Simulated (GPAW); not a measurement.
# CsPbF₃: electron bands

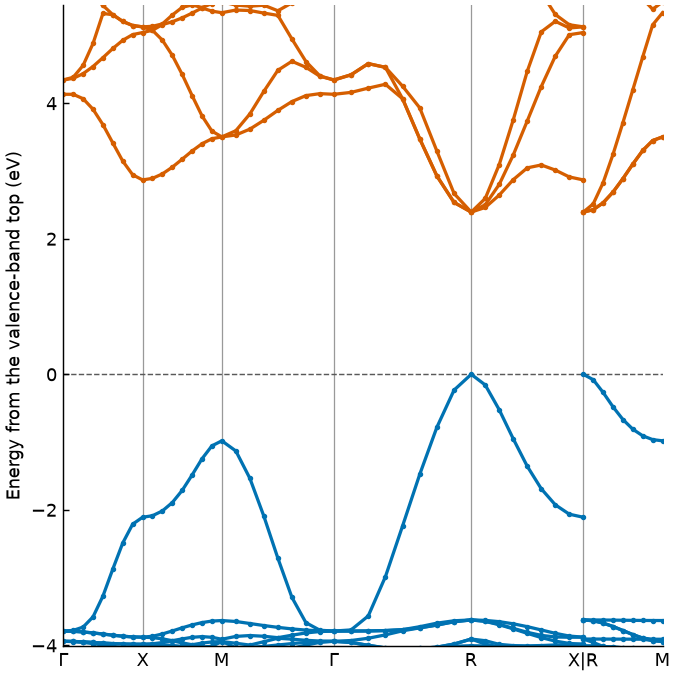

CsPbF₃ in the cubic space group Pm3̄m; a = 4.775 Å. The bands below were computed with LDA in GPAW (a plane-wave cutoff of 600 eV). Dots are the computed points. Zero is the top of the valence band.

Both band edges lie at R on this path. The gap is 2.39 eV and direct on this path, to within 0.01 eV. Gaps from LDA tend to fall short of measured ones, often by a third or more. Spin–orbit coupling is left out; with Pb in the crystal it would split and shift some of these bands, gaps included.

```
point  highest filled (eV)  lowest empty (eV)  difference (eV)
    Γ                −3.79               4.13             7.92
    X                −2.11               2.87             4.98
    M                −0.98               3.50             4.48
    R                 0.00               2.39             2.39
```

Measured cost of this study's runs, whether or not they are used above (GPAW, LDA, CsPbF3, 5 atoms, cutoff 600 eV), all on 4 MPI ranks of Arm Neoverse V2, shared host:

| run | k-mesh | wall time |
| --- | --- | --- |
| SCF | 6×6×6 | 11 s |
| bands | – | 28 s |

Each time is that of one step. Some steps read the files of earlier runs, which need not all be listed here.
